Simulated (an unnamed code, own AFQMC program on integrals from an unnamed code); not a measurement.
# AlBH2 (triplet): AFQMC on the coupled-cluster ladder at distance B1–Al2 = 1.869 Å, cc-pVDZ

Aim: compute AlBH2 (triplet) with auxiliary-field quantum Monte Carlo on the same integrals as coupled cluster, and set the energies side by side.

Method: cc-pVDZ, frozen cores; program: unnamed code, Gaussian basis, and an in-house AFQMC program on its integrals; all values are calculated.

To be run: PBE (unrestricted); r2SCAN (unrestricted); PBE0 (unrestricted); B3LYP (unrestricted); wB97M-V (unrestricted); B2PLYP (unrestricted); CCSD(T) on UHF; CCSDT(Q) on UHF; Phaseless AFQMC, single-determinant trial on UHF; Free-projection AFQMC, CISD trial on UHF.

1 further run of the same task is left out (it didn't finish).

## Step 1: The geometry

The geometry derives from a PBE0/def2-TZVP stationary point (not a proven minimum). One bond is set to the value named and the two fragments are kept rigid.

4 atoms, charge 0, spin multiplicity 3.

Atoms are counted from 1 here; the program's logs count them from 0.

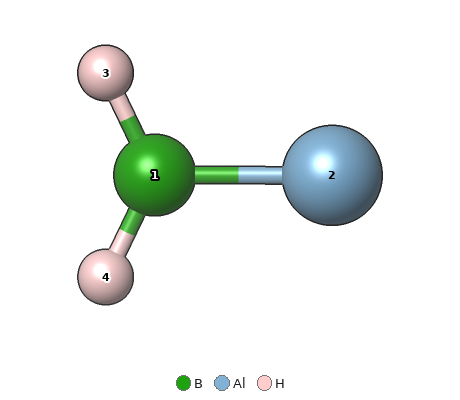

The structure; boron green, aluminium light blue, hydrogen pink; atoms are numbered from 1 in the order of the file.

## Step 2: PBE (unrestricted)

File in.yaml:

```yaml
crystal:
  periodic: [false, false, false]
  atoms:
    - {symbol: B, position_ang: [0.000000, 0.000000, 1.240597]}
    - {symbol: Al, position_ang: [0.000000, 0.000000, -0.628403]}
    - {symbol: H, position_ang: [0.000000, 1.077612, 1.757635]}
    - {symbol: H, position_ang: [0.000000, -1.077612, 1.757635]}
basis:
  gaussian: {orbitals: cc-pVDZ}
magnetization: {spin_polarized: true, initial_magnetization: 2}
hamiltonian: {xc: {name: PBE}}
output: {orbitals: {seedname: orbitals}}
```

Launch:

```bash
$ dft run in.yaml --threads 1 --pin off --events-out ev --progress --plain --max-ram 1382MiB
```

Log:

```text
Functional definition: PBE
  name "PBE"
  cite "Perdew, Burke & Ernzerhof, Phys. Rev. Lett. 77, 3865 (1996) doi:10.1103/PhysRevLett.77.3865"
  parent pbe
  parameter kappa = 0.804
  parameter beta = 0.06672455060314922
  exchange = pbe_x(kappa = kappa, mu = beta*pi^2/3)
  correlation = pbe_c(beta = beta)
523 factors; their error is unknown
mean field evaluation 1: about -7290.2718 eV, gradient 2.8e1 eV
mean field evaluation 2: about -7246.7833 eV, gradient 6.3e1 eV
mean field evaluation 4: about -7297.3179 eV, gradient 4.4e0 eV
mean field evaluation 8: about -7297.5490 eV, gradient 3.0e-2 eV
mean field evaluation 16: about -7297.5180 eV, gradient 2.5e-5 eV
mean field -7297.51797938 eV, -268.1788393068 hartree, gradient 1.1e-5 eV, S^2 2.004416; 0 other end points of the search recorded, 0 dependent functions left out
reference -7297.51801354 eV, -268.1788405623 hartree; 11, 9 occupied and 31, 33 virtual orbitals, 523 factors
Total energy: -7297.51801354 eV, -268.1788405623 hartree
```

Wall time 0.96 s (1 thread of Arm Neoverse V2, shared host).

From the report: ⟨S²⟩ of the determinant 2.004 (pure triplet: 2.00).

## Step 3: r2SCAN (unrestricted)

in.yaml, as its differences from that of step 2:

```diff
@@ -10,3 +10,2 @@
 magnetization: {spin_polarized: true, initial_magnetization: 2}
-hamiltonian: {xc: {name: PBE}}
-output: {orbitals: {seedname: orbitals}}
+hamiltonian: {xc: {name: r2SCAN}}
```

Launched as before.

Log:

```text
Functional definition: r2SCAN
  name "r2SCAN"
  cite "Furness, Kaplan, Ning, Perdew & Sun, J. Phys. Chem. Lett. 11, 8208 (2020) doi:10.1021/acs.jpclett.0c02405"
  cite "Furness, Kaplan, Ning, Perdew & Sun, J. Phys. Chem. Lett. 11, 9248 (2020) doi:10.1021/acs.jpclett.0c03077"
  parent r2scan
  parameter k0 = 0.174
  parameter k1 = 0.065
  parameter a1 = 4.9479
  exchange = r2scan_x(k0 = k0, k1 = k1, a1 = a1)
  correlation = r2scan_c
523 factors; their error is unknown
mean field evaluation 1: about -7295.4316 eV, gradient 2.5e1 eV
mean field evaluation 2: about -7271.3326 eV, gradient 4.6e1 eV
mean field evaluation 4: about -7301.1859 eV, gradient 2.9e0 eV
mean field evaluation 8: about -7301.2638 eV, gradient 9.4e-2 eV
mean field evaluation 16: about -7301.2639 eV, gradient 1.9e-5 eV
mean field -7301.26388628 eV, -268.3164988465 hartree, gradient 1.9e-5 eV, S^2 2.009795; 0 other end points of the search recorded, 0 dependent functions left out
reference -7301.26389865 eV, -268.3164993009 hartree; 11, 9 occupied and 31, 33 virtual orbitals, 523 factors
Total energy: -7301.26389865 eV, -268.3164993009 hartree
```

It took 2.2 s on 1 thread of Arm Neoverse V2, shared host.

From the report: ⟨S²⟩ of the determinant 2.010 (pure triplet: 2.00).

## Step 4: PBE0 (unrestricted)

in.yaml, as its differences from that of step 3:

```diff
@@ -10,2 +10,3 @@
 magnetization: {spin_polarized: true, initial_magnetization: 2}
-hamiltonian: {xc: {name: r2SCAN}}
+hamiltonian: {xc: {name: PBE0}}
+output: {orbitals: {seedname: orbitals}}
```

Same command.

Log:

```text
Functional definition: PBE0
  name "PBE0"
  cite "Adamo & Barone, J. Chem. Phys. 110, 6158 (1999) doi:10.1063/1.478522"
  cite "Perdew, Burke & Ernzerhof, Phys. Rev. Lett. 77, 3865 (1996) doi:10.1103/PhysRevLett.77.3865"
  parent pbe
  parameter a = 0.25
  parameter kappa = 0.804
  parameter beta = 0.06672455060314922
  exchange = (1 - a)*pbe_x(kappa = kappa, mu = beta*pi^2/3) + a*exact_x
  correlation = pbe_c(beta = beta)
399 factors; integrals over basis functions are off by at most 9.7e-4 eV
mean field evaluation 1: about -7293.9138 eV, gradient 2.2e1 eV
mean field evaluation 2: about -7288.1959 eV, gradient 3.1e1 eV
mean field evaluation 4: about -7298.3283 eV, gradient 8.0e-1 eV
mean field evaluation 8: about -7298.3882 eV, gradient 4.5e-2 eV
mean field evaluation 16: about -7298.3883 eV, gradient 1.8e-4 eV
mean field -7298.38829516 eV, -268.2108228219 hartree, gradient 3.4e-5 eV, S^2 2.006824; 0 other end points of the search recorded, 0 dependent functions left out
reference -7298.38832080 eV, -268.2108237642 hartree; 11, 9 occupied and 31, 33 virtual orbitals, 399 factors
Total energy: -7298.38832080 eV, -268.2108237642 hartree
```

Wall time 1.2 s (1 thread of Arm Neoverse V2, shared host).

From the report: ⟨S²⟩ of the determinant 2.007 (pure triplet: 2.00).

## Step 5: B3LYP (unrestricted)

in.yaml, as its differences from that of step 4:

```diff
@@ -10,3 +10,2 @@
 magnetization: {spin_polarized: true, initial_magnetization: 2}
-hamiltonian: {xc: {name: PBE0}}
-output: {orbitals: {seedname: orbitals}}
+hamiltonian: {xc: {name: B3LYP}}
```

Same command.

Log:

```text
Functional definition: B3LYP
  name "B3LYP"
  cite "Stephens, Devlin, Chabalowski & Frisch, J. Phys. Chem. 98, 11623 (1994) doi:10.1021/j100096a001"
  cite "Becke, Phys. Rev. A 38, 3098 (1988) doi:10.1103/PhysRevA.38.3098"
  cite "Lee, Yang & Parr, Phys. Rev. B 37, 785 (1988) doi:10.1103/PhysRevB.37.785"
  cite "Vosko, Wilk & Nusair, Can. J. Phys. 58, 1200 (1980) doi:10.1139/p80-159"
  parameter a0 = 0.2
  parameter ax = 0.72
  parameter ac = 0.81
  exchange = (1 - a0 - ax)*slater_x + ax*b88_x + a0*exact_x
  correlation = (1 - ac)*vwn_rpa_c + ac*lyp_c
399 factors; integrals over basis functions are off by at most 9.7e-4 eV
mean field evaluation 1: about -7297.8898 eV, gradient 2.4e1 eV
mean field evaluation 2: about -7287.6599 eV, gradient 3.8e1 eV
mean field evaluation 4: about -7303.1407 eV, gradient 1.4e0 eV
mean field evaluation 8: about -7303.2070 eV, gradient 2.6e-2 eV
mean field evaluation 16: about -7303.2070 eV, gradient 7.4e-5 eV
mean field -7303.20700907 eV, -268.3879072916 hartree, gradient 7.4e-5 eV, S^2 2.005219; 0 other end points of the search recorded, 0 dependent functions left out
reference -7303.20720961 eV, -268.3879146616 hartree; 11, 9 occupied and 31, 33 virtual orbitals, 399 factors
Total energy: -7303.20720961 eV, -268.3879146616 hartree
```

Run time: 1.2 s. Hardware: 1 thread of Arm Neoverse V2, shared host.

From the report: ⟨S²⟩ of the determinant 2.005 (pure triplet: 2.00).

## Step 6: wB97M-V (unrestricted)

in.yaml, as its differences from that of step 5:

```diff
@@ -10,2 +10,3 @@
 magnetization: {spin_polarized: true, initial_magnetization: 2}
-hamiltonian: {xc: {name: B3LYP}}
+hamiltonian: {xc: {name: wB97M-V}}
+output: {orbitals: {seedname: orbitals}}
```

The command is unchanged.

Log:

```text
Functional definition: wB97M-V
  name "wB97M-V"
  cite "Mardirossian & Head-Gordon, J. Chem. Phys. 144, 214110 (2016) doi:10.1063/1.4952647"
  cite "Becke, J. Chem. Phys. 107, 8554 (1997) doi:10.1063/1.475007"
  cite "Vydrov & Van Voorhis, J. Chem. Phys. 133, 244103 (2010) doi:10.1063/1.3521275"
  # Of w^i u^j: cxij and so on, Table III.
  parameter omega = 0.3/bohr
  parameter cx = 0.15
  parameter cx01 = 1.007
  parameter cx10 = 0.259
  parameter css00 = 0.443
  parameter css04 = -1.437
  parameter css10 = -4.535
  parameter css20 = -3.390
  parameter css43 = 4.278
  parameter cos00 = 1.000
  parameter cos10 = 1.358
  parameter cos20 = 2.924
  parameter cos21 = -8.812
  parameter cos60 = -1.390
  parameter cos61 = 9.142
  parameter b = 6.0
  parameter c = 0.01
  gx(w, u) = 1 - cx + cx01*u + cx10*w
  gss(w, u) = css00 + css04*u^4 + css10*w + css20*w^2 + css43*w^4*u^3
  gos(w, u) = cos00 + cos10*w + (cos20 + cos21*u)*w^2 + (cos60 + cos61*u)*w^6
  exchange = spin_sum(e_x_unif_sr(omega)*gx(b97_w, b97_u_x)) + cx*exact_x_sr(omega) + exact_x_lr(omega)
  correlation = spin_sum(e_c_pw_mod_same_spin*gss(b97_w, b97_u_same))
      + integral(e_c_pw_mod_opposite_spin*gos(b97_w_opposite, b97_u_opposite)) + vv10(b, c)
399 factors; integrals over basis functions are off by at most 9.7e-4 eV
151 factors; integrals over basis functions are off by at most 7.6e-6 eV
mean field evaluation 1: about -7299.1808 eV, gradient 1.5e1 eV
mean field evaluation 2: about -7300.4273 eV, gradient 1.0e1 eV
mean field evaluation 4: about -7301.3021 eV, gradient 2.7e-1 eV
mean field evaluation 8: about -7301.3384 eV, gradient 7.8e-2 eV
mean field evaluation 16: about -7301.3390 eV, gradient 2.9e-4 eV
mean field -7301.33897806 eV, -268.3192584185 hartree, gradient 7.1e-5 eV, S^2 2.003855; 0 other end points of the search recorded, 0 dependent functions left out
reference -7301.33901266 eV, -268.3192596901 hartree; 11, 9 occupied and 31, 33 virtual orbitals, 399 factors
Total energy: -7301.33901266 eV, -268.3192596901 hartree
```

Wall time 6 s (1 thread of Arm Neoverse V2, shared host).

From the report: ⟨S²⟩ of the determinant 2.004 (pure triplet: 2.00).

## Step 7: B2PLYP (unrestricted)

in.yaml, as its differences from that of step 6:

```diff
@@ -10,3 +10,3 @@
 magnetization: {spin_polarized: true, initial_magnetization: 2}
-hamiltonian: {xc: {name: wB97M-V}}
-output: {orbitals: {seedname: orbitals}}
+hamiltonian: {xc: {name: B2PLYP}}
+correlation: {electrons: outside_noble_gas}
```

The command is unchanged.

Log:

```text
Functional definition: B2PLYP
  name "B2PLYP"
  cite "Grimme, J. Chem. Phys. 124, 034108 (2006) doi:10.1063/1.2148954"
  cite "Becke, Phys. Rev. A 38, 3098 (1988) doi:10.1103/PhysRevA.38.3098"
  cite "Lee, Yang & Parr, Phys. Rev. B 37, 785 (1988) doi:10.1103/PhysRevB.37.785"
  parameter a = 0.53
  parameter c = 0.27
  exchange = (1 - a)*b88_x + a*exact_x
  correlation = (1 - c)*lyp_c + c*(mp2_os + mp2_ss)
399 factors; integrals over basis functions are off by at most 9.7e-4 eV
mean field evaluation 1: about -7294.3155 eV, gradient 1.7e1 eV
mean field evaluation 2: about -7294.3579 eV, gradient 1.7e1 eV
mean field evaluation 4: about -7297.0160 eV, gradient 1.0e0 eV
mean field evaluation 8: about -7297.0426 eV, gradient 4.3e-2 eV
mean field evaluation 16: about -7297.0428 eV, gradient 9.8e-5 eV
mean field -7297.04275701 eV, -268.1613752068 hartree, gradient 9.5e-7 eV, S^2 2.010358; 0 other end points of the search recorded, 0 dependent functions left out
6 core orbitals not correlated: weight in the atoms' cores, before any rotation towards them, 1.000 or more for the frozen orbitals, at most 0.000 for the correlated occupied ones
reference -7297.04288373 eV, -268.1613798639 hartree; 5, 3 occupied and 31, 33 virtual orbitals, 399 factors
second order -4.34789082 eV of doubles, -0.00000000 eV of singles
Total energy: -7298.21681425 eV, -268.2045210148 hartree
```

Run time: 1.4 s. Hardware: 1 thread of Arm Neoverse V2, shared host.

From the report: ⟨S²⟩ of the determinant 2.010 (pure triplet: 2.00).

[end of part 1 of 2]
